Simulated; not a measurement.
Single-point calculation of AlN

- system: AlN (4 atoms in the cell)
- method: DFT PBE, scalar-relativistic, plane waves, PAW, PAW set soft_1, no spin polarisation

The structure derives from a Materials Project entry. Figures and captions count atoms from 1; the log counts them from 0 in places.

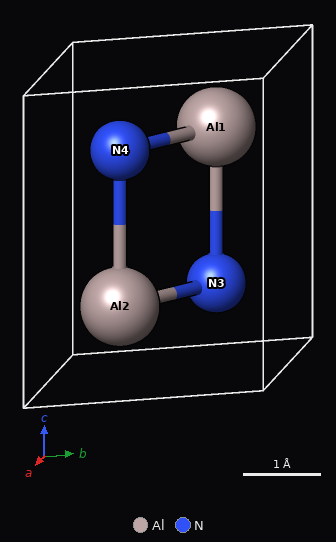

Figure 1. The input geometry (ball-and-stick view of the cell of the calculation, seen slightly off an axis; atoms are numbered from 1 in the order of the input).

Input file
```yaml
crystal:
  lattice:
    - [3.3121157418, 0.0, 0.0]
    - [-1.6560578709, 2.8683763727, 0.0]
    - [0.0, 0.0, 4.187563]
  atoms:
    - { symbol: Al, position: [0.33333333, 0.66666667, 0.75] }
    - { symbol: Al, position: [0.66666667, 0.33333333, 0.25] }
    - { symbol: "N", position: [0.33333333, 0.66666667, 0.25] }
    - { symbol: "N", position: [0.66666667, 0.33333333, 0.75] }
basis:
  ecutwfc: 420
kpoints:
  mp_grid: { grid: [6, 6, 4] }
hamiltonian:
  xc: pbe
  pseudopotentials: { kind: paw, paw: { folder: soft_1 } }
scf:
  occupations: { method: gaussian, width: 0.1 }
output:
  forces: true
  stress: true
  eigenvalues: true
```

Command:
```bash
dft run input.yaml --threads 2 --pin off --max-ram 4096MiB --backend cpu --events-out ev --progress --plain --runs-dir out
```

The program's output
```
Engine: dft, aarch64-unknown-linux-gnu
Pseudopotentials: kind: paw
Pseudopotential: Al, paw, valence charge 3, recommended cutoff 420 eV (normal), [file]
Pseudopotential: N, paw, valence charge 5, recommended cutoff 420 eV (normal), [file]
Functional definition: PBE
  parameter kappa = 0.804
  parameter beta = 0.06672455060314922
  exchange = pbe_x(kappa = kappa, mu = beta*pi^2/3)
  correlation = pbe_c(beta = beta)
Crystal: 4 atoms, lattice volume = 39.784 Å³
Basis set: ecut = 420 eV, 769 PW (Γ), exchange–correlation on 48×48×60 points (8 copies of the dense FFT grid, shifted against one another)
Bands: 12, of which v1, the nominal top of the filled ones, is band 8 counted from 1 (7 counted from 0)
Symmetry: 24 space group operations
Space group: P63/mmc (ITA 194), of the structure as read, at distance tolerance 3.4e-5 Å
k-points: 21 of 144
Non-local potential: Al, projectors of the file, l = 0: 2, l = 1: 2, l = 2: 1
Non-local potential: N, projectors of the file, l = 0: 2, l = 1: 2, l = 2: 1
PAW form: soft (Blöchl's): semilocal exchange-correlation on the pseudo side does not see the compensation charge
PAW one-centre angular grid: Al, 110 points (default); XC on 64 Gauss nodes
PAW one-centre angular grid: N, 110 points (default); XC on 64 Gauss nodes
Initial density: superposition of atomic densities (chi_scale 0.1, normalization cell, long waves kept (reshape's long-wave potential 0.00 eV rms))
Initial wavefunctions: pseudopotential atomic-orbital guess
Functional: x = pbe(κ = 0.804, μ = 0.2195149727645171), c = pbe(β = 0.06672455060314922)
SCF iter   1: F=—  HF=-1850.792697 eV  |F-HF|=—  |Δ(HF+E_count)|=         —  Δρ=1.36e-1  dr2=9.01e0  ethr=3.10e-3  ⟨swp⟩=5.1  Hψ=1468  notcnv=0
preconditioner: auto → none  [insulator: Δε(μ)=4.745 eV  Ē_g=14.622 eV  σ=0.100 eV  W_gap=1.00  n_scr=8 (ndim 8)  ℏωp=23.5 eV  f_vac=0.000  D(μ)=0.00/eV (n_scr^D=0)  ε∞_Penn≈3.6]
SCF iter   2: F=—  HF=-1848.423282 eV  |F-HF|=—  |Δ(HF+E_count)|=    2.37e0  Δρ=7.25e-2  dr2=1.21e0  ethr=3.10e-3  ⟨swp⟩=3.0  Hψ=787  notcnv=0
SCF iter   3: F=—  HF=-1848.079295 eV  |F-HF|=—  |Δ(HF+E_count)|=   3.44e-1  Δρ=2.21e-2  dr2=1.04e-1  ethr=3.10e-3  ⟨swp⟩=2.4  Hψ=627  notcnv=0
SCF iter   4: F=—  HF=-1848.063820 eV  |F-HF|=—  |Δ(HF+E_count)|=   1.55e-2  Δρ=1.14e-3  dr2=2.95e-4  ethr=6.48e-4  ⟨swp⟩=2.0  Hψ=335  notcnv=0
SCF iter   5: F=—  HF=-1848.063756 eV  |F-HF|=—  |Δ(HF+E_count)|=   6.35e-5  Δρ=2.17e-4  dr2=4.91e-6  ethr=1.84e-6  ⟨swp⟩=2.0  Hψ=402  notcnv=0
SCF iter   6: F=—  HF=-1848.063412 eV  |F-HF|=—  |Δ(HF+E_count)|=   3.44e-4  Δρ=1.55e-5  dr2=5.40e-8  ethr=6.25e-10  ⟨swp⟩=3.7  Hψ=1298  notcnv=0
SCF iter   7: F=-1848.063412 eV  HF=-1848.063412 eV  |F-HF|=1.78e-9  |Δ(HF+E_count)|=   4.70e-8  Δρ=2.71e-6  dr2=1.16e-9  ethr=3.38e-10  ⟨swp⟩=2.1  Hψ=900  notcnv=0
SCF 1 converged in 7 iterations: F = -1848.063412 eV  dr2 = 1.16e-9
  greatest PAW one-centre occupation: 0.789 electrons in one spin orbital (limit 2), on the N atom at site 3 (counted from 0), in its partial waves of l = 0
```

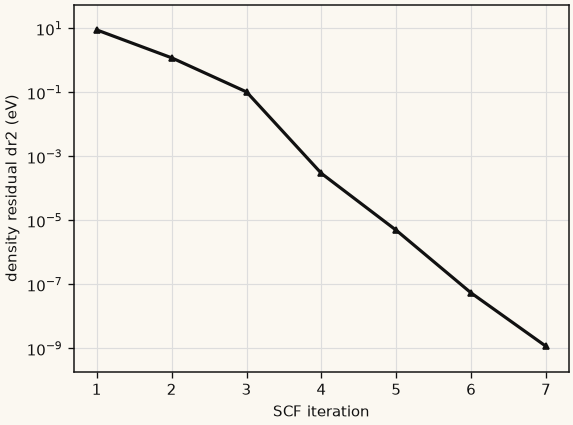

Figure 2. Convergence of the self-consistent field: density residual dr2 against the SCF iteration. The residual falls at every step.

```
SCF converged after 7 iterations
Free energy (F): -1848.063412 eV
Harris-Foulkes:  -1848.063412 eV  (|F-HF|=1.78e-9)
Internal energy: -1848.063412 eV  (E = F + TS)
E sigma→0 (E₀):  -1848.063412 eV
Fermi energy:    10.622191 eV
--- Per-component energies (eV) ---
  E_band       = 40.375384
  E_kinetic    = 315.063823
  E_local      = -407.008146  (includes V_loc(G=0)·N_el)
  E_nonlocal   = 87.725429
  E_hartree    = 153.641334
  E_xc         = -198.747224
  E_vxc        = -214.979089  (∫ρ·V_xc dr)
  E_paw        = -1195.205677  (= ΣΔE_a)
  E_vpaw       = -47.711264  (= ΣTr[D̂ρ^β])
  E_aug_tail   = 0.001730  (compensation charges beyond the density's cutoff)
  E_ewald      = -603.534681
  E_smearing   = -0.000000  (= −TS)
  E_closure    = -0.000000  (closes the sum)
  Σ components = -1848.063412   (vs F -1848.063412, Δ=0.00e0)
--- Forces (eV/Å), atoms counted from 1 ---
  atom   1  Al    -0.00000000    -0.00000000    -0.00000000
  atom   2  Al    -0.00000000     0.00000000     0.00000000
  atom   3  N     -0.00000000     0.00000000     0.00000000
  atom   4  N      0.00000000    -0.00000000    -0.00000000
  max |Σ_I F_I| component: 3.70e-17 eV/Å
--- Stress (GPa, compression-positive) ---
        0.222191       0.000000      -0.000000
        0.000000       0.222191      -0.000000
       -0.000000      -0.000000       0.060633
  P = ⅓ Tr σ = 0.1683 GPa (1.683 kbar)
--- Band table (eV; the first three rows and the last of 21) ---
  k-point 0: bands = ["-7.7743", "-4.1696", "2.1431", "5.7282", "5.7282", "7.3810", "7.3810", "8.9925", "12.2518", "13.4075", "17.2434", "17.2434"]
  k-point 1: bands = ["-7.3993", "-4.9629", "3.1561", "5.9493", "5.9493", "7.1217", "7.1217", "7.5786", "13.3894", "14.0429", "16.9788", "16.9788"]
  k-point 2: bands = ["-6.3538", "-6.3538", "5.2676", "5.2676", "6.5150", "6.5150", "6.5150", "6.5150", "14.6483", "14.6483", "17.4300", "17.4300"]
  k-point 20: bands = ["-5.0458", "-5.0458", "2.1569", "2.1569", "3.8720", "3.8720", "8.1699", "8.1699", "15.8630", "15.8630", "17.0172", "17.0172"]
```

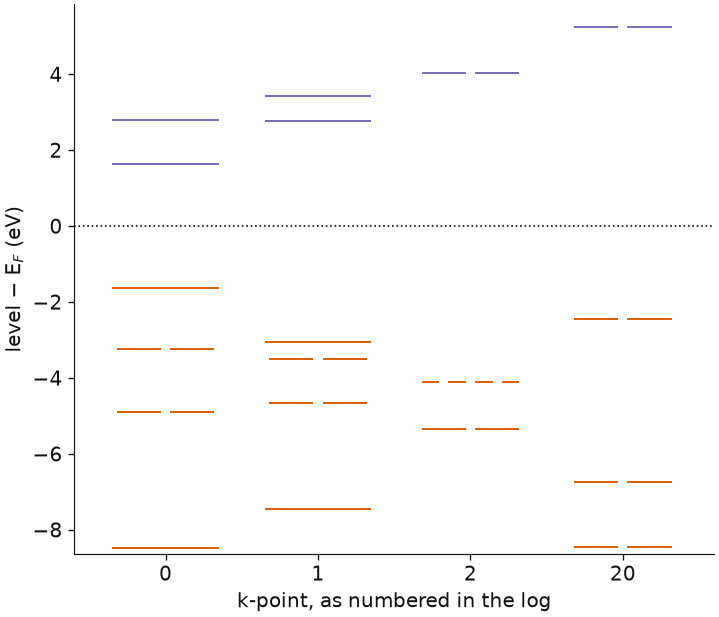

Figure 3. Kohn–Sham levels near the Fermi level (dotted) at the few k-points that the log prints; levels within 0.02 eV of each other stand side by side. Among these points the highest filled and lowest empty levels are 3.26 eV apart, which is the gap on the mesh.

Summary

```json
{"quantity": "outcome", "value": "converged"}
{"quantity": "space group (tolerance 0.01 Å)", "value": "P6₃/mmc (194)"}
{"quantity": "electrons treated", "value": "16"}
{"quantity": "free energy", "value": "−1848.0634 eV"}
{"quantity": "Fermi energy", "value": "10.622 eV"}
{"quantity": "gap on the k-point mesh", "value": "3.26 eV"}
{"quantity": "pressure", "value": "0.17 GPa"}
{"quantity": "largest force (length of the vector)", "value": "under 0.001 eV/Å"}
{"quantity": "hardware", "value": "2 threads of Arm Neoverse N1, 98 GiB of memory available, shared host"}
{"quantity": "wall time", "value": "1.1 s (CPU time 1.7 s)"}
{"quantity": "peak memory", "value": "0.26 GiB"}
```
